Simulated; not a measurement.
# Run report: Al$_{3}$Ga$_{12}$FeN$_{16}$, geometry relaxation (part 1 of 3)

The run: geometry relaxation of Al$_{3}$Ga$_{12}$FeN$_{16}$ (defect cell, 32 atoms in the cell). Method and program: DFT PBE, scalar-relativistic, plane waves, PAW, spin-polarised.

The structure derives from a Materials Project entry. It belongs to a series of runs on one base structure; here: Fe on a Al site (b), charge +0, atoms relaxed at the host's cell, started again with a moment of 1 μB. Figures and captions count atoms from 1; the log counts them from 0 in places.

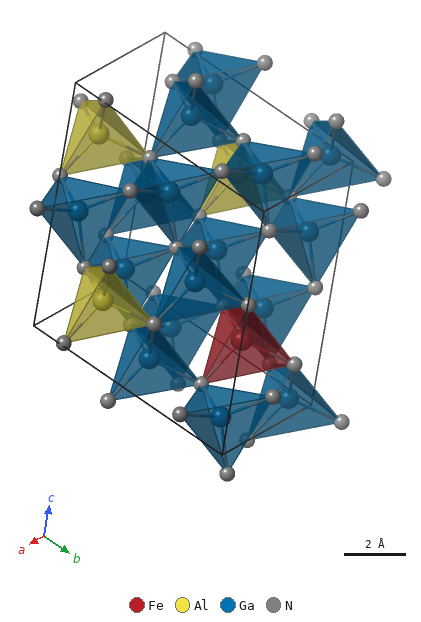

*The input geometry (polyhedral view of the cell of the calculation, seen slightly off an axis; polyhedra are completed across the faces of the cell). An atom can appear more than once, as a periodic image.*

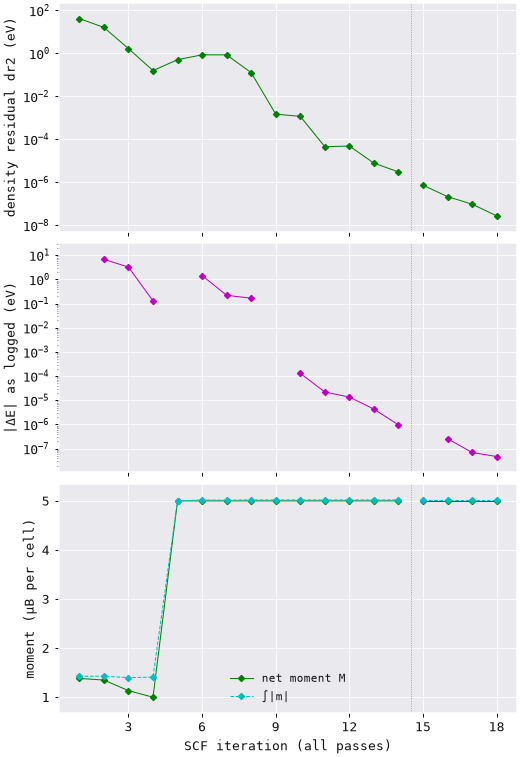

*Convergence of the self-consistent field: density residual dr2, size of the energy change and magnetic moment against the SCF iteration. The dotted lines part the SCF passes of the relaxation: geometry steps, rejected trials and re-solves on a re-selected basis.*

The passes take 14 and 4 iterations. The net moment goes from 1.4 to 5.0 μB per cell.

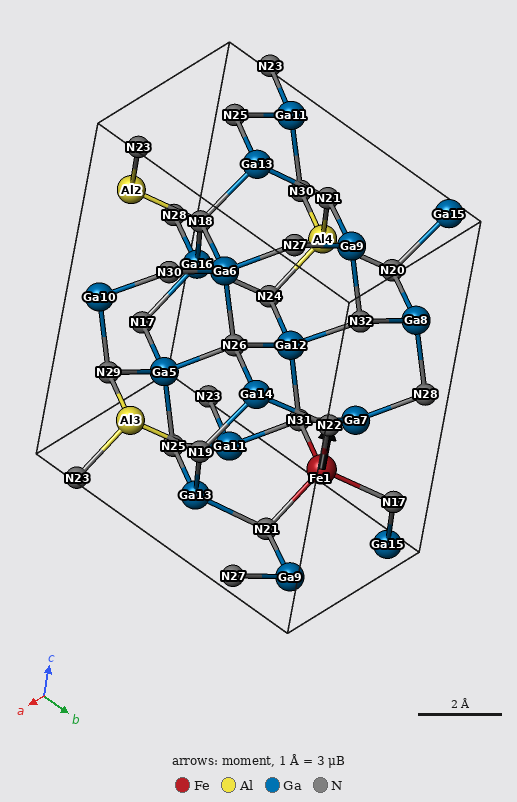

*Magnetic moments of the sites as black arrows (ball-and-stick view of the cell of the calculation, seen slightly off an axis; atoms are numbered from 1 in the order of the input); small moments hardly show. The run is collinear, so the axis drawn is arbitrary.*

Site moments: Fe1 (3.44 μB); N17, N31 (0.14 μB); N21, N22 (0.13 μB). They are counted near the atoms and needn't add up to the moment of the cell.

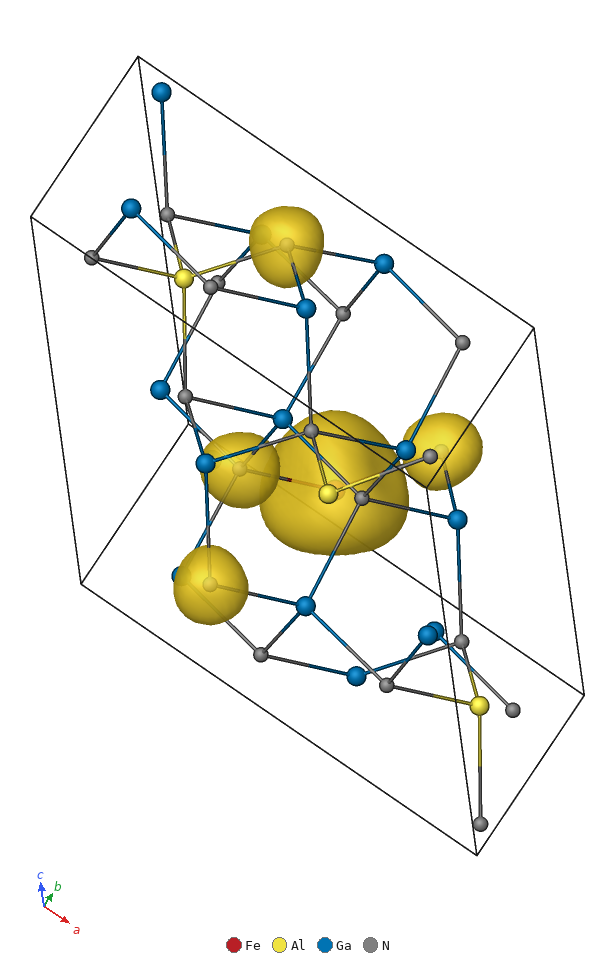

*Isosurface of the magnetisation density (up minus down) at +0.05 e/Å³ (yellow), seen slightly off an axis. Sticks mark near contacts. The outline is the calculation cell.*

The spin density sits on Fe: +3.4 μB in one cell of 32 atoms. The cell of the calculation (32 atoms) carries 5.0 μB net. In a PAW calculation such maps are meaningful between the atoms, not at the nuclei.

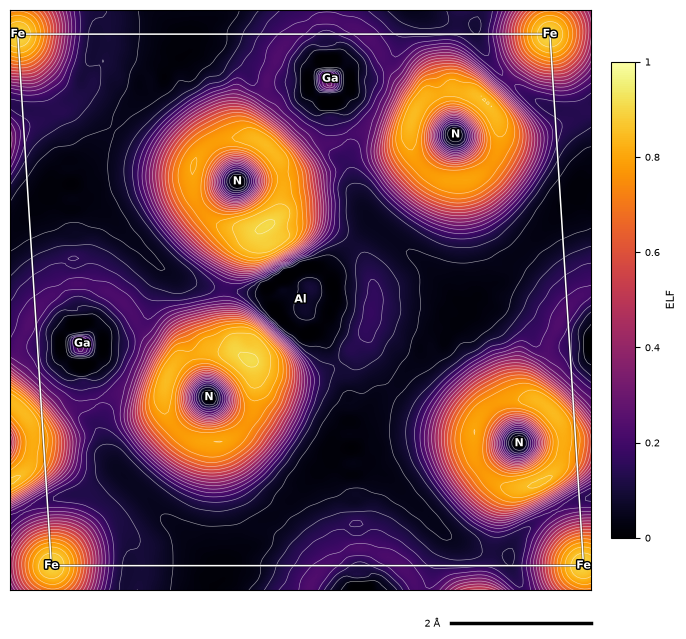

*ELF on the (001) plane of the calculation cell.*

Atoms in the plane: Fe, Al, Ga and N. Al–N (1.91 Å): the ELF peaks at about 0.90 between the atoms, which marks a shared but strongly polarised pair. Ga–N (1.96 Å): the ELF is about 0.45 at the midpoint. Fe–N (1.97 Å): the ELF is about 0.30 at the midpoint. The strong features right at Fe lie inside the PAW spheres (semicore, d or f shells) and say nothing about bonding.

The input that produced these results follows, with the program's output.

### Input
```yaml
crystal:
  lattice:
    - [5.1897059282, 0.0, 5.5320303139]
    - [5.1974839529, 0.0, -5.5322870754]
    - [-5.1935949405, 6.3908402014, 0.0001283807]
  atoms:
    - { symbol: Fe, position: [0.4589294433, 0.7910603614, 0.25], spin: 1.0 }
    - { symbol: Al, position: [0.7088117908, 0.0418100519, 0.7505079474] }
    - { symbol: Al, position: [0.9591300024, 0.2921400507, 0.25] }
    - { symbol: Al, position: [0.2083038433, 0.5413021045, 0.7494920526] }
    - { symbol: Ga, position: [0.5427634014, 0.2086760886, 0.25] }
    - { symbol: Ga, position: [0.7923896323, 0.4569178158, 0.7503859765] }
    - { symbol: Ga, position: [0.040216043, 0.7070426392, 0.25] }
    - { symbol: Ga, position: [0.2920036557, 0.9565318393, 0.7496140235] }
    - { symbol: Ga, position: [0.6662479521, 0.8347427149, -0.0004124445] }
    - { symbol: Ga, position: [0.9166603966, 0.0851551594, 0.5004124445] }
    - { symbol: Ga, position: [0.1637098875, 0.3314890057, -0.0016545584] }
    - { symbol: Ga, position: [0.4153644458, 0.5831435641, 0.5016545584] }
    - { symbol: Ga, position: [0.5830869415, 0.4154786674, -0.0009806526] }
    - { symbol: Ga, position: [0.8340675942, 0.66645932, 0.5009806526] }
    - { symbol: Ga, position: [0.0816421512, 0.9167152073, -0.0011933831] }
    - { symbol: Ga, position: [0.3328355343, 0.1679085905, 0.5011933831] }
    - { symbol: "N", position: [0.3521363151, 0.0211228054, 0.25] }
    - { symbol: "N", position: [0.6055208377, 0.2632991508, 0.7491013429] }
    - { symbol: "N", position: [0.8539357132, 0.5138106679, 0.25] }
    - { symbol: "N", position: [0.1064194948, 0.764197808, 0.7508986571] }
    - { symbol: "N", position: [0.4725025478, 0.6410592276, -0.008159984] }
    - { symbol: "N", position: [0.7306625318, 0.8992192116, 0.508159984] }
    - { symbol: "N", position: [0.9698242619, 0.1456011266, -4.59353e-05] }
    - { symbol: "N", position: [0.2198701972, 0.3956470619, 0.5000459353] }
    - { symbol: "N", position: [0.3927788823, 0.2268655201, -0.0009202449] }
    - { symbol: "N", position: [0.6436991273, 0.477785765, 0.5009202449] }
    - { symbol: "N", position: [0.8938379043, 0.7271095315, 0.0001362568] }
    - { symbol: "N", position: [0.1437016475, 0.9769732748, 0.4998637432] }
    - { symbol: "N", position: [0.7748363113, 0.1079084393, 0.25] }
    - { symbol: "N", position: [0.0251875998, 0.3582345364, 0.7505088239] }
    - { symbol: "N", position: [0.2694471576, 0.6020650004, 0.25] }
    - { symbol: "N", position: [0.5246787759, 0.8577257125, 0.7494911761] }
  host:
    lattice:
      - [5.1935949405, 0.0, -0.0001283807]
      - [0.0, 3.1954201007, 0.0]
      - [-0.0038890123, 0.0, 5.5321586946]
    atoms:
      - { symbol: Al, position: [0.0005224618, 0.5, 0.6673119596] }
      - { symbol: Ga, position: [0.4991303624, 0.5, 0.3351907157] }
      - { symbol: Ga, position: [0.4991927327, 0.0, 0.8312983425] }
      - { symbol: Ga, position: [0.9998066572, 0.0, 0.1662298079] }
      - { symbol: "N", position: [0.1193080174, 0.5, 0.3411965515] }
      - { symbol: "N", position: [0.1169919225, 0.0, 0.8253068742] }
      - { symbol: "N", position: [0.6201889506, 0.0, 0.1661594756] }
      - { symbol: "N", position: [0.6324589053, 0.5, 0.6673072731] }
basis:
  ecutwfc: 420
  xc_grid: 2
kpoints:
  mp_grid: { grid: [2, 2, 2], shift: [0.5, 0.5, 0.5] }
hamiltonian:
  xc: pbe
scf:
  occupations: { method: gaussian, width: 0.01 }
output:
  forces: true
  stress: false
  eigenvalues: true
  populations: true
  charged_corrections:
    defect_position: [0.45891721, 0.79160525, 0.25]
    epsilon: [[11.0354, 0.0, -0.0101], [0.0, 9.861, 0.0], [-0.0101, 0.0, 9.8862]]
  write_density: true
  write_potential: true
  elf: true
  volumetric_format: npy
magnetization:
  spin_polarized: true
relax:
  adjacent_minimum: "off"
  f_tol: 0.025
  max_steps: 45
```

Run as:
```bash
dft run input.yaml --threads 4 --pin off --max-ram 10240MiB --backend cpu --events-out ev --progress --plain --runs-dir out
```

### The program's output
```
Engine: dft, x86_64-unknown-linux-gnu
Pseudopotentials: kind: paw
Pseudopotential: Fe, paw, valence charge 16, recommended cutoff 420 eV (normal), Fe.paw
Pseudopotential: Al, paw, valence charge 3, recommended cutoff 420 eV (normal), Al.paw
Pseudopotential: Ga, paw, valence charge 13, recommended cutoff 420 eV (normal), Ga.paw
Pseudopotential: N, paw, valence charge 5, recommended cutoff 420 eV (normal), N.paw
Functional definition: PBE
  parameter kappa = 0.804
  parameter beta = 0.06672455060314922
  exchange = pbe_x(kappa = kappa, mu = beta*pi^2/3)
  correlation = pbe_c(beta = beta)
Crystal: 32 atoms, lattice volume = 367.241 Å³
Basis set: ecut = 420 eV, 7191 PW (Γ), exchange–correlation on 108×108×120 points (8 copies of the dense FFT grid, shifted against one another)
Bands: 163, of which v1, the nominal top of the filled ones, is band 131 counted from 1 (130 counted from 0)
Symmetry: 2 space group operations
Space group: Cm (ITA 8), of the structure as read, at distance tolerance 7.2e-5 Å
Magnetic group: BNS 8.32 (UNI 39), of the structure as read, at distance tolerance 7.2e-5 Å
k-points: 3 of 8 (time reversal used)
Non-local potential: Fe, projectors of the file, l = 0: 3, l = 1: 2, l = 2: 3, l = 3: 1
Non-local potential: Al, projectors of the file, l = 0: 2, l = 1: 2, l = 2: 1
Non-local potential: Ga, projectors of the file, l = 0: 2, l = 1: 2, l = 2: 3, l = 3: 1
Non-local potential: N, projectors of the file, l = 0: 2, l = 1: 2, l = 2: 1
PAW form: soft (Blöchl's): semilocal exchange-correlation on the pseudo side does not see the compensation charge
PAW one-centre angular grid: Fe, 590 points (default); XC on 64 Gauss nodes
PAW one-centre angular grid: Al, 110 points (default); XC on 64 Gauss nodes
PAW one-centre angular grid: Ga, 590 points (default); XC on 64 Gauss nodes
PAW one-centre angular grid: N, 110 points (default); XC on 64 Gauss nodes
Initial density: superposition of atomic densities (chi_scale 0.1, normalization cell, long waves kept (reshape's long-wave potential 0.12 eV rms))
Starting moments: Σ|m| = 1 μB on 1 of 32 sites
Initial wavefunctions: pseudopotential atomic-orbital guess
Functional: x = pbe(κ = 0.804, μ = 0.2195149727645171), c = pbe(β = 0.06672455060314922)
```

Cost: the PBE relaxation behind this (32 atoms in its input) needed 31 s on 4 threads of virtual AMD Turin (Zen 5), with a peak memory of 1.5 GiB. The machine was shared with other jobs. The program was a development build.
